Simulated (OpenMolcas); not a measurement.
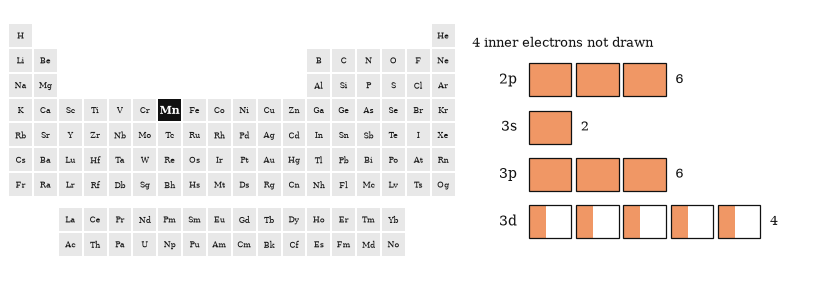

Left, the place of manganese in the periodic table; right, the outer shells of the leading configuration of the lowest level: a box for each of the 2l + 1 orbitals, shaded by the share of the shell that is filled, with the electron count at the right.

## Multiconfigurational calculation: Mn³⁺ (part 1 of 2)

System: Mn³⁺, among 6 point charges of −2.2 e at 1.74 Å, octahedron (Oh), whose field is part of the energies.
Method: state-averaged CASSCF, active space 4 electrons in the shell 3d, basis ANO-RCC-VDZP, DKH2 scalar Hamiltonian, spin-orbit coupling by RASSI with atomic mean-field integrals (OpenMolcas).

### Input
```
&GATEWAY
Coord
1

Mn 0.0 0.0 0.0
Basis=ANO-RCC-VDZP
Group=XYZ
NoMove
AngMom=0.0 0.0 0.0
AMFI
XField
3 Angstrom 0
1.740000 0.000000 0.000000 -2.200000
0.000000 1.740000 0.000000 -2.200000
0.000000 0.000000 1.740000 -2.200000
&SEWARD
&RASSCF
FileOrb=start.orb
Symmetry=1
Spin=5
nActEl=4 0 0
Inactive=3 6
Ras2=5 0
CIRoot=5 5 1
SDav=5
CIMx=300
Iter=120 100
PrWF=0.3
OrbListing=Nothing
MaxOrb=0
>>> COPY $Project.JobIph JOB001
&RASSCF
FileOrb=start.orb
Symmetry=1
Spin=3
nActEl=4 0 0
Inactive=3 6
Ras2=5 0
CIRoot=45 45 1
SDav=45
CIMx=300
Iter=120 100
PrWF=0.3
OrbListing=Nothing
MaxOrb=0
>>> COPY $Project.JobIph JOB002
&RASSCF
FileOrb=start.orb
Symmetry=1
Spin=1
nActEl=4 0 0
Inactive=3 6
Ras2=5 0
CIRoot=50 50 1
SDav=50
CIMx=300
Iter=120 100
PrWF=0.3
OrbListing=Nothing
MaxOrb=0
>>> COPY $Project.JobIph JOB003
&RASSI
NrOfJobIphs=3 5 45 50
1 2 3 4 5
1 2 3 4 5 6 7 8 9 10 11 12 13 14 15 16 17 18 19 20 21 22 23 24 25 26 27
28 29 30 31 32 33 34 35 36 37 38 39 40 41 42 43 44 45
1 2 3 4 5 6 7 8 9 10 11 12 13 14 15 16 17 18 19 20 21 22 23 24 25 26 27
28 29 30 31 32 33 34 35 36 37 38 39 40 41 42 43 44 45 46 47 48 49 50
IphNames
JOB001
JOB002
JOB003
EJob
SpinOrbit
DIPRint=1.0
SOCoupling=1000.0
Subsets=2
Property=9
'ANGMOM' 1 'ANGMOM' 2 'ANGMOM' 3 'MLTPL  1' 1 'MLTPL  1' 2 'MLTPL  1' 3
'AMFI' 1 'AMFI' 2 'AMFI' 3
SOProperty=3
'ANGMOM' 1 'ANGMOM' 2 'ANGMOM' 3
```

The file start.orb holds starting orbitals from an earlier step. A driver script formed the levels outside the program, from RASSI's spin-orbit matrix and the active-space energies, averaged over the components of each term or state.

Hardware: 1 CPU thread, shared host.

### The program's output (extracts)
```
--- SEWARD ---
Basis set label: MN.ANO-RCC...5S4P2D1F.

      Electronic valence basis set:
      ------------------
      Associated Effective Charge  25.000000 au
      Associated Actual Charge     25.000000 au
      Nuclear Model: Point charge

      Shell  nPrim  nBasis  Cartesian Spherical Contaminant
         s      21       5        X
         p      15       4        X
         d      10       2                 X
         f       6       1                 X
                  Relativistic Douglas-Kroll-Hess integrals:
                    - DKH order of Hamiltonian: 2
                    - DKH order of Properties : 0
                  Atomic mean-field integrals
--- RASSCF ---
Wave function specifications:
      -----------------------------

      Number of closed shell electrons          18
      Number of electrons in active shells       4
      Max number of holes in RAS1 space          0
      Max nr of electrons in RAS3 space          0
      Number of inactive orbitals                9
      Number of active orbitals                  5
      Number of secondary orbitals              20
      Spin quantum number                      2.0
      State symmetry                             1
Orbital specifications:
      -----------------------

      Symmetry species                           1   2
                                                ag  au
      Frozen orbitals                            0   0
      Inactive orbitals                          3   6
      Active orbitals                            5   0
      RAS1 orbitals                              0   0
      RAS2 orbitals                              5   0
      RAS3 orbitals                              0   0
      Secondary orbitals                         7  13
      Deleted orbitals                           0   0
      Number of basis functions                 15  19
      Number of CSFs                             5
      Number of root(s) required                 5
      Iter CI   SX   CI       RASSCF       Energy    max ROT     max BLB   max BLB  Level Ln srch  Step   QN
          iter iter root      energy       change     param      element    value   shift minimum  type update
 Nr of preliminary CI iterations:   1
      Total energies have been shifted. Add                -1000.00 au
        1   1    6    0  -167.29008528    0.00E+00  -1.54E-01*   5  11 2 -3.34E-01*  0.52   0.00    SX    NO
        2   1    6    0  -167.44742719   -1.57E-01*  1.73E-02    4  10 2  1.54E-01*  0.73   0.00    SX    NO
        3   1    5    0  -167.45556379   -8.14E-03* -1.06E-02    8  15 1  1.68E-02*  0.69   0.00    SX    NO
        4   1    5    0  -167.45605075   -4.87E-04* -1.72E-03    6  12 2  8.29E-03*  0.70   0.00    SX    NO
        5   1    4    0  -167.45609034   -3.96E-05* -1.29E-03    6  13 1  1.47E-03*  0.70   1.25    QN   YES
        6   1    4    0  -167.45609458   -4.24E-06*  3.09E-05    4  10 2 -9.61E-05   0.70   1.01    QN   YES
        7   1    4    0  -167.45609460   -1.22E-08* -1.80E-05    5  11 2 -3.43E-05   0.70   1.48    QN   YES
        8   1    3    0  -167.45609460   -1.60E-09  -9.01E-07    5   8 2  3.21E-06   0.70   1.02    QN   YES
      Convergence after  8 iterations
        9   1    3    0  -167.45609460   -1.16E-11  -9.01E-07    4   7 2  1.18E-06   0.70   1.02    QN   YES
      Natural orbitals and occupation numbers for root  1
      sym 1:   1.000000   1.000000   0.000000   1.000000   1.000000
      Natural orbitals and occupation numbers for root  2
      sym 1:   1.000000   1.000000   1.000000   1.000000   0.000000
      Natural orbitals and occupation numbers for root  3
      sym 1:  -0.000000   1.000000   1.000000   1.000000   1.000000
::    RASSCF root number  1 Total energy:  -1167.47682108
::    RASSCF root number  2 Total energy:  -1167.47682108
::    RASSCF root number  3 Total energy:  -1167.44227694
::    RASSCF root number  4 Total energy:  -1167.44227694
::    RASSCF root number  5 Total energy:  -1167.44227694
--- RASSCF ---
Wave function specifications:
      -----------------------------

      Number of closed shell electrons          18
      Number of electrons in active shells       4
      Max number of holes in RAS1 space          0
      Max nr of electrons in RAS3 space          0
      Number of inactive orbitals                9
      Number of active orbitals                  5
      Number of secondary orbitals              20
      Spin quantum number                      1.0
      State symmetry                             1
Orbital specifications:
      -----------------------

      Symmetry species                           1   2
                                                ag  au
      Frozen orbitals                            0   0
      Inactive orbitals                          3   6
      Active orbitals                            5   0
      RAS1 orbitals                              0   0
      RAS2 orbitals                              5   0
      RAS3 orbitals                              0   0
      Secondary orbitals                         7  13
      Deleted orbitals                           0   0
      Number of basis functions                 15  19
      Number of CSFs                            45
      Number of root(s) required                45
      Iter CI   SX   CI       RASSCF       Energy    max ROT     max BLB   max BLB  Level Ln srch  Step   QN
          iter iter root      energy       change     param      element    value   shift minimum  type update
 Nr of preliminary CI iterations:   1
      Total energies have been shifted. Add                -1000.00 au
        1   1    3    0  -167.29332851    0.00E+00   1.31E-02    5  12 1 -1.77E-02*  0.69   0.00    SX    NO
        2   1    5    0  -167.29455872   -1.23E-03*  1.31E-03    6  10 2 -1.50E-02*  0.67   0.00    SX    NO
        3   1    5    0  -167.29466530   -1.07E-04* -1.13E-03    6  10 2 -1.85E-03*  0.67   0.00    SX    NO
        4   1    4    0  -167.29467641   -1.11E-05*  2.65E-04    6  10 2 -1.23E-03*  0.67   0.00    SX    NO
        5   1    4    0  -167.29467768   -1.27E-06*  1.28E-04    6  10 2 -2.76E-04*  0.67   1.48    LS   YES
        6   1    4    0  -167.29467783   -1.50E-07*  6.62E-05    6  10 2  1.83E-04*  0.67   1.00    QN   YES
        7   1    3    0  -167.29467785   -2.25E-08* -8.85E-06    2  10 2  1.88E-05   0.67   0.88    QN   YES
        8   1    3    0  -167.29467785   -8.79E-10   3.03E-06    8  15 1  3.72E-06   0.67   1.18    QN   YES
      Convergence after  8 iterations
        9   1    3    0  -167.29467785   -5.48E-11   3.03E-06    6  10 2  7.69E-07   0.67   1.18    QN   YES
      Natural orbitals and occupation numbers for root  1
      sym 1:   1.863672   0.975370   0.040023   1.018834   0.102102
      Natural orbitals and occupation numbers for root  2
      sym 1:   0.975576   1.863873   0.040267   1.018607   0.101678
      Natural orbitals and occupation numbers for root  3
      sym 1:   0.998681   1.000954   0.123150   1.839689   0.037526
::    RASSCF root number  1 Total energy:  -1167.39429712
::    RASSCF root number  2 Total energy:  -1167.39429712
::    RASSCF root number  3 Total energy:  -1167.39429712
::    RASSCF root number  4 Total energy:  -1167.36845842
::    RASSCF root number  5 Total energy:  -1167.36845842
::    RASSCF root number  6 Total energy:  -1167.36512260
::    RASSCF root number  7 Total energy:  -1167.36512260
::    RASSCF root number  8 Total energy:  -1167.36512260
::    RASSCF root number  9 Total energy:  -1167.36182590
::    RASSCF root number 10 Total energy:  -1167.36182590
::    RASSCF root number 11 Total energy:  -1167.36182590
::    RASSCF root number 12 Total energy:  -1167.35244672
::    RASSCF root number 13 Total energy:  -1167.34688777
::    RASSCF root number 14 Total energy:  -1167.33419335
::    RASSCF root number 15 Total energy:  -1167.33419335
::    RASSCF root number 16 Total energy:  -1167.33419335
::    RASSCF root number 17 Total energy:  -1167.33039711
::    RASSCF root number 18 Total energy:  -1167.33039711
::    RASSCF root number 19 Total energy:  -1167.32764847
::    RASSCF root number 20 Total energy:  -1167.32764847
::    RASSCF root number 21 Total energy:  -1167.32764847
::    RASSCF root number 22 Total energy:  -1167.31865402
::    RASSCF root number 23 Total energy:  -1167.31865402
::    RASSCF root number 24 Total energy:  -1167.31865402
::    RASSCF root number 25 Total energy:  -1167.29710138
::    RASSCF root number 26 Total energy:  -1167.29710138
::    RASSCF root number 27 Total energy:  -1167.29710138
::    RASSCF root number 28 Total energy:  -1167.29379144
::    RASSCF root number 29 Total energy:  -1167.29379144
::    RASSCF root number 30 Total energy:  -1167.29379144
--- RASSCF ---
Wave function specifications:
      -----------------------------

      Number of closed shell electrons          18
      Number of electrons in active shells       4
      Max number of holes in RAS1 space          0
      Max nr of electrons in RAS3 space          0
      Number of inactive orbitals                9
      Number of active orbitals                  5
      Number of secondary orbitals              20
      Spin quantum number                      0.0
      State symmetry                             1
Orbital specifications:
      -----------------------

      Symmetry species                           1   2
                                                ag  au
      Frozen orbitals                            0   0
      Inactive orbitals                          3   6
      Active orbitals                            5   0
      RAS1 orbitals                              0   0
      RAS2 orbitals                              5   0
      RAS3 orbitals                              0   0
      Secondary orbitals                         7  13
      Deleted orbitals                           0   0
      Number of basis functions                 15  19
      Number of CSFs                            50
      Number of root(s) required                50
      Iter CI   SX   CI       RASSCF       Energy    max ROT     max BLB   max BLB  Level Ln srch  Step   QN
          iter iter root      energy       change     param      element    value   shift minimum  type update
 Nr of preliminary CI iterations:   1
      Total energies have been shifted. Add                -1000.00 au
        1   1    3    0  -167.21464470    0.00E+00  -6.44E-03    5  12 1 -8.59E-03*  0.67   0.00    SX    NO
        2   1    5    0  -167.21495289   -3.08E-04* -6.70E-04    4  12 2 -7.64E-03*  0.66   0.00    SX    NO
        3   1    4    0  -167.21497936   -2.65E-05*  5.36E-04    4  12 2 -8.17E-04*  0.66   0.00    SX    NO
        4   1    4    0  -167.21498202   -2.66E-06* -1.09E-04    4  12 2 -6.16E-04*  0.66   0.00    SX    NO
        5   1    4    0  -167.21498231   -2.90E-07* -4.86E-05    4  12 2 -1.24E-04*  0.66   1.44    LS   YES
        6   1    4    0  -167.21498234   -3.03E-08* -3.66E-05    4  12 2  9.42E-05   0.66   1.00    QN   YES
        7   1    3    0  -167.21498234   -7.05E-09   4.37E-06    4  12 2 -1.01E-05   0.66   0.88    QN   YES
      Convergence after  7 iterations
        8   1    3    0  -167.21498234   -2.16E-10   4.37E-06    8  15 1  1.43E-06   0.66   0.88    QN   YES
      Natural orbitals and occupation numbers for root  1
      sym 1:   1.818492   0.864742   1.135875   0.060512   0.120379
      Natural orbitals and occupation numbers for root  2
      sym 1:   1.800279   1.225294   0.796558   0.062310   0.115559
      Natural orbitals and occupation numbers for root  3
      sym 1:   1.015082   0.974533   1.798218   0.086434   0.125733
::    RASSCF root number  1 Total energy:  -1167.34148414
::    RASSCF root number  2 Total energy:  -1167.34148414
::    RASSCF root number  3 Total energy:  -1167.34148414
::    RASSCF root number  4 Total energy:  -1167.33766269
::    RASSCF root number  5 Total energy:  -1167.33766269
::    RASSCF root number  6 Total energy:  -1167.31835875
::    RASSCF root number  7 Total energy:  -1167.31579912
::    RASSCF root number  8 Total energy:  -1167.31448661
::    RASSCF root number  9 Total energy:  -1167.31448661
::    RASSCF root number 10 Total energy:  -1167.31448661
::    RASSCF root number 11 Total energy:  -1167.30768743
::    RASSCF root number 12 Total energy:  -1167.30768743
::    RASSCF root number 13 Total energy:  -1167.30768743
::    RASSCF root number 14 Total energy:  -1167.28521781
::    RASSCF root number 15 Total energy:  -1167.28521781
::    RASSCF root number 16 Total energy:  -1167.28135525
::    RASSCF root number 17 Total energy:  -1167.28135525
::    RASSCF root number 18 Total energy:  -1167.28135525
::    RASSCF root number 19 Total energy:  -1167.26674975
::    RASSCF root number 20 Total energy:  -1167.26674975
::    RASSCF root number 21 Total energy:  -1167.26603505
::    RASSCF root number 22 Total energy:  -1167.24876643
::    RASSCF root number 23 Total energy:  -1167.24876643
::    RASSCF root number 24 Total energy:  -1167.24876643
::    RASSCF root number 25 Total energy:  -1167.23503995
::    RASSCF root number 26 Total energy:  -1167.23503995
::    RASSCF root number 27 Total energy:  -1167.23503995
::    RASSCF root number 28 Total energy:  -1167.21815624
::    RASSCF root number 29 Total energy:  -1167.21760023
::    RASSCF root number 30 Total energy:  -1167.21760023
```

(Continued in part 2.) Outcome of the run: converged.

Cost: the OpenMolcas run behind this took 17 s of wall time on one thread (processor not recorded).
